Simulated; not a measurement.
# Single-point calculation of Ta$_{2}$O$_{4}$

Ta$_{2}$O$_{4}$, computed with RKS r2SCAN-D4/def2-TZVP.

The geometry comes from this level: r2SCAN-D4/def2-SVP.

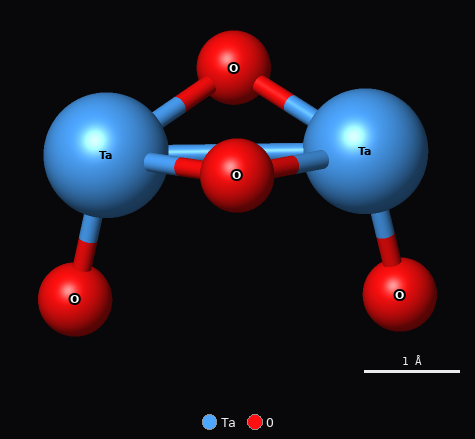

Figure 1. The input geometry (ball-and-stick view, seen at a tilt). Sticks mark near contacts. Bond lengths as drawn: O–Ta 1.71 to 1.94 Å and Ta–Ta 2.73 Å.

### Input file
```yaml
crystal:
  periodic: [false, false, false]
  atoms:
    - {symbol: Ta, position_ang: [-0.262053, -0.014048, 1.406861]}
    - {symbol: Ta, position_ang: [0.543667, 0.768074, -1.078852]}
    - {symbol: O, position_ang: [1.456430, 0.156099, 0.520884]}
    - {symbol: O, position_ang: [0.103616, -0.584366, -2.025257]}
    - {symbol: O, position_ang: [-0.906106, -1.564361, 1.090187]}
    - {symbol: O, position_ang: [-0.935566, 1.238603, 0.086177]}
basis:
  gaussian: {orbitals: def2-TZVP, initial_orbitals: start.molden}
hamiltonian: {xc: r2scan, dispersion: d4}
scf: {omitted_lower_state_checks: [starts]}
output: {orbitals: {seedname: orbitals}}
```

Command:
```bash
dft run in.yaml --threads 4 --pin off --events-out ev --progress --plain --max-ram 4787MiB
```

### Output
```
Functional definition: r2SCAN
  name "r2SCAN"
  cite "Furness, Kaplan, Ning, Perdew & Sun, J. Phys. Chem. Lett. 11, 8208 (2020) doi:10.1021/acs.jpclett.0c02405"
  cite "Furness, Kaplan, Ning, Perdew & Sun, J. Phys. Chem. Lett. 11, 9248 (2020) doi:10.1021/acs.jpclett.0c03077"
  parent r2scan
  parameter k0 = 0.174
  parameter k1 = 0.065
  parameter a1 = 4.9479
  exchange = r2scan_x(k0 = k0, k1 = k1, a1 = a1)
  correlation = r2scan_c
these checks for a lower state are left out or cut short: starts
1278 factors; their error is unknown
mean field evaluation 1: about -11298.2112 eV, gradient 6.2e0 eV
mean field evaluation 2: about -11298.2903 eV, gradient 8.9e-2 eV
mean field evaluation 4: about -11298.2715 eV, gradient 4.7e-4 eV
mean field -11298.27154782 eV, -415.2038211387 hartree, gradient 2.6e-5 eV, S^2 0.000000; 0 other end points of the search recorded, 0 dependent functions left out
reference -11298.27156658 eV, -415.2038218284 hartree; 29, 29 occupied and 175, 175 virtual orbitals, 1278 factors
Total energy: -11298.31797488 eV, -415.2055273019 hartree
Checks for a lower state left out: starts
```

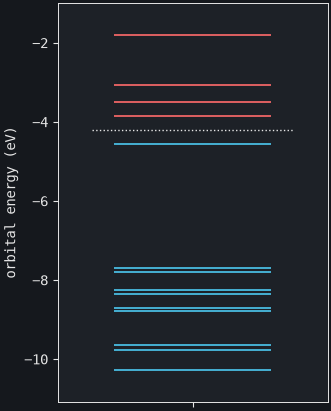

Figure 2. Orbital energies near the frontier; the dotted line parts filled from empty levels, and levels within 0.02 eV of each other stand side by side. Highest filled −4.56 eV, lowest empty −3.85 eV, 0.71 eV apart.

### Key numbers

```csv
quantity,value
outcome,converged
total energy,−11298.3180 eV
mean-field energy,−11298.2716 eV
dispersion energy,−0.0464 eV
SCF solution under orbital rotations,stable
HOMO,−4.56 eV
LUMO,−3.85 eV
hardware,"4 threads of Arm Neoverse V2, 23 GiB of memory available, shared host"
wall time,4.9 s (CPU time 18 s)
peak memory,0.32 GiB
```
